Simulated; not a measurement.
# ZrCl (model structure): what the settings do to the optical spectrum, part 2 of 2

Aim: to see which settings the spectrum of ZrCl (model structure) depends on, and what each costs. The cell was made here by substitution or stacking, whether or not such a phase is known.

DFT, PBE, plane-wave PAW, default files, scalar-relativistic, independent-particle optical response without local fields.

So far. Step 4 (Open boundary along the normal): The strongest peak stays at 7.97 eV, at 1.9 times the base run's time. Step 5 (Biaxial strain, x -2.0 %, y -2.0 %): The strongest peak goes from 7.97 to 8.20 eV, at about the same cost.

## 7. Sum at the mesh points, 21×21×1

Without k·p interpolation the sum runs over the mesh points alone, as most programs do it; it is cheaper and noisier.

input.yaml

```yaml
crystal:
  lattice:
    - [3.3513234838, 5.9e-09, 0.0]
    - [-1.675661747, 2.9023312703, 0.0]
    - [0.0, 0.0, 21.12]
  atoms:
    - { symbol: Zr, position: [0.0, 0.0, 0.5595733213] }
    - { symbol: Zr, position: [0.3333333333, 0.6666666667, 0.4404266787] }
    - { symbol: Cl, position: [0.0, 0.0, 0.3552220113] }
    - { symbol: Cl, position: [0.3333333333, 0.6666666667, 0.6447779887] }
kpoints:
  mp_grid: { grid: [12, 12, 1] }
scf:
  occupations: { method: fermi_dirac, width: 0.05 }
hamiltonian:
  xc: pbe
  pseudopotentials: { kind: paw }
output:
  optics:
    e_range: [0, 10]
    de: 0.05
    sigma: 0.1
    drude_damping: 0.03
    nscf_kmesh: { grid: [21, 21, 1] }
    kdotp_interpolation: "off"
    bands: { spectra_wanted_up_to: 10 }
```

Run with:

```sh
> dft run input.yaml --threads 4 --pin off --max-ram 8192MiB --backend cpu --events-out ev --progress --plain --runs-dir out
```

Numbers of over 12 decimals in the logs are rounded to 6 here.

What it wrote:

```text
[...]
Crystal: 4 atoms, lattice volume = 205.427 Å³
Basis set: ecut = 420 eV, 4043 PW (Γ)
Bands: 23, of which v1, the nominal top of the filled ones, is band 19 counted from 1 (18 counted from 0)
[...]
k-points: 19 of 144
[...]
SCF 1 converged in 10 iterations: F = -10531.666442 eV  dr2 = 9.36e-12
[...]
SCF converged after 10 iterations
Free energy (F): -10531.666442 eV
[...]
Fermi energy:    1.901837 eV
[...]
(head of the table of spectra)
# intraband_term = drude
# n_periodic_directions = 2
[...]
# eps1_interband_at_0_completed(xx yy zz) = 30.828380 30.828380 7.005483
# k_sum = mesh_points (output.optics.kdotp_interpolation: off)
# f_sum_interband_n_eff(xx yy zz) = 29.018828 29.018828 29.798701
# f_sum_interband_n_eff_momentum_only(xx yy zz) = 31.250474 31.250474 32.128822
# fermi_ev = 1.896845
# fermi_mp_grid = 21 21 1
# fermi_mp_shift = 0 0 0
# occupation_method = fermi_dirac
# smearing_width_ev = 5e-2
# intraband_participation_number = 95.379844 of 441 mesh points
# intraband_mesh_spread = 0.537929
# drude_damping_ev = 3e-2
[...]
# drude_plasma_energy_ev(xx yy zz) = 1.773925 1.773925 0.000000
# intraband_mesh_error_estimate(xx yy zz lowest highest) = -0.024517 -0.024517 none -0.024517 -0.024517
# f_sum_intraband_n_eff(xx yy zz) = 0.468828 0.468828 0.000000
# f_sum_n_eff(xx yy zz) = 29.487656 29.487656 29.798701 of n_electrons = 38.000000
```

Run time: 11 s. Hardware: 4 threads of AMD EPYC 9R14 (Zen 4), shared host; peak memory 0.98 GiB.

This step gave:

| Quantity | Value |
| --- | --- |
| bands summed | 56 |
| spectra valid up to | 15.55 eV |
| electrons in the f-sum | 29.49 |

The sum runs over mesh points 0.10 Å⁻¹ apart with no interpolation, so peaks are partly noise of the mesh, and the Drude plasma energy, a sum over the Fermi surface, isn't converged.

The absorbance of the free sheet has structure finer than the step of the table below, so its rows give means over 0.5 eV, whole bins alone (the curve runs from 0.3 to 10 eV). Peaks (eV: height): base run 1.10: 12.6, 1.85: 16.9, 4.20: 16.9, 5.60: 13.5, 7.50: 16.1, 7.95: 17.3, 8.70: 16.5; sum at the mesh points, 21×21×1 1.10: 13.9, 1.85: 16.8, 4.20: 16.9, 5.60: 13.9, 8.00: 17.0, 8.75: 16.7, 9.85: 12.8.

The runs together. Table of absorbance of the free sheet by photon energy; means over each step:

```tsv
photon energy (eV)	base run (%)	sum at the mesh points, 21×21×1 (%)
1.0	9.52	9.47
1.5	10.3	10.4
2.0	12.3	12.3
2.5	6.32	6.37
3.0	6.29	6.40
3.5	5.20	5.20
4.0	12.9	12.7
4.5	12.8	12.8
5.0	11.1	11.1
5.5	12.4	12.4
6.0	5.51	5.55
6.5	5.19	5.18
7.0	9.63	9.65
7.5	14.8	14.8
8.0	15.2	15.2
8.5	14.4	14.3
9.0	14.1	13.9
9.5	10.3	10.1
```

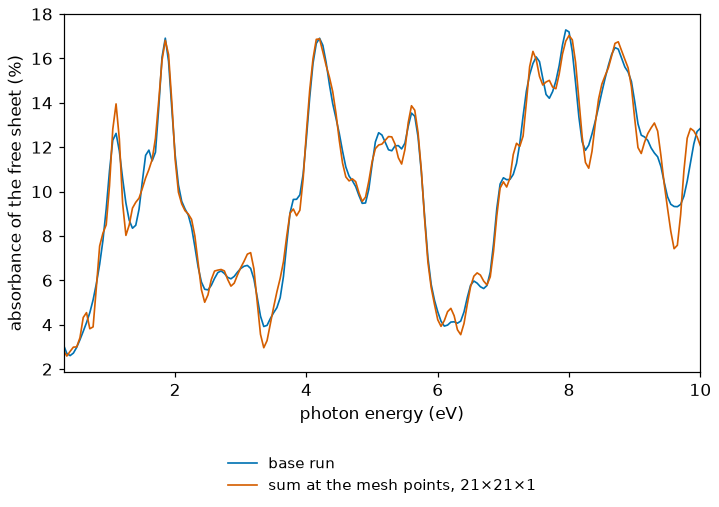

Absorbance of the free sheet against photon energy.

## 8. Settings drawn wide

A run with unusual but legal settings.

input.yaml: that of step 7 with these lines changed.

```diff
@@ -13,3 +13,3 @@
 scf:
-  occupations: { method: fermi_dirac, width: 0.05 }
+  occupations: { method: tetrahedron }
 hamiltonian:
@@ -17,2 +17,3 @@
   pseudopotentials: { kind: paw }
+  dispersion: d3bj
 output:
@@ -24,3 +25,2 @@
     nscf_kmesh: { grid: [21, 21, 1] }
-    kdotp_interpolation: "off"
     bands: { spectra_wanted_up_to: 10 }
```

What it wrote:

```text
[...]
Crystal: 4 atoms, lattice volume = 205.427 Å³
Basis set: ecut = 420 eV, 4043 PW (Γ)
Bands: 23, of which v1, the nominal top of the filled ones, is band 19 counted from 1 (18 counted from 0)
[...]
k-points: 19 of 144
[...]
SCF 1 converged in 12 iterations: F = -10532.832225 eV  dr2 = 8.36e-13
[...]
SCF converged after 12 iterations
[...]
Free energy (F): -10532.832225 eV
[...]
Fermi energy:    1.919241 eV
[...]
(head of the table of spectra)
# intraband_term = absent (no smearing gave the fillings)
# f_sum_interband_n_eff(xx yy zz) = 28.388435 28.388435 29.281846
# f_sum_interband_n_eff_momentum_only(xx yy zz) = 30.413308 30.413308 31.443798
# n_electrons = 38.000000
# n_bands = 51
# n_bands_set_by = photon_energy
# valid_up_to_ev = 13.603253
# evaluated_top_ev = 66.500000
# all_electron_strengths = true
# band_completion = not_completed (unsmeared_fillings)
```

It took 5.3 s on 4 threads; peak memory 0.65 GiB; 19 s of CPU time.

## 9. What came out

- strongest absorbance peak: 7.97 eV
- peak absorbance: 17.3 %

In the base run the highest peak of the absorbance, the carriers’ rise at the lowest energies apart, is 17.3 % of normally incident light, at 7.97 eV (E ∥ x, up to 10 eV). The carriers' damping of 0.03 eV is typed, not computed; it shapes the response at the lowest energies. The run has no spin polarisation; magnetic order or correlation, untested here, could change the spectrum. In the base run the cell is 21.1 Å high, and the in-plane polarisability is (ε − 1) times that height over 4π; a run in another cell uses its own height. The Fermi-Dirac width of 0.05 eV acts as an electron temperature of 580 K in the carriers' term.

[Logs are printed without paths, hosts, clocks, repeated set-up lines and the standing remarks that a program may print on its own settings, such as how far it seeks lower states.]

[Hosts, paths, dates, database ids (printed as entryN), source tags and the programs' standing remarks are cut or masked in the printed files.]
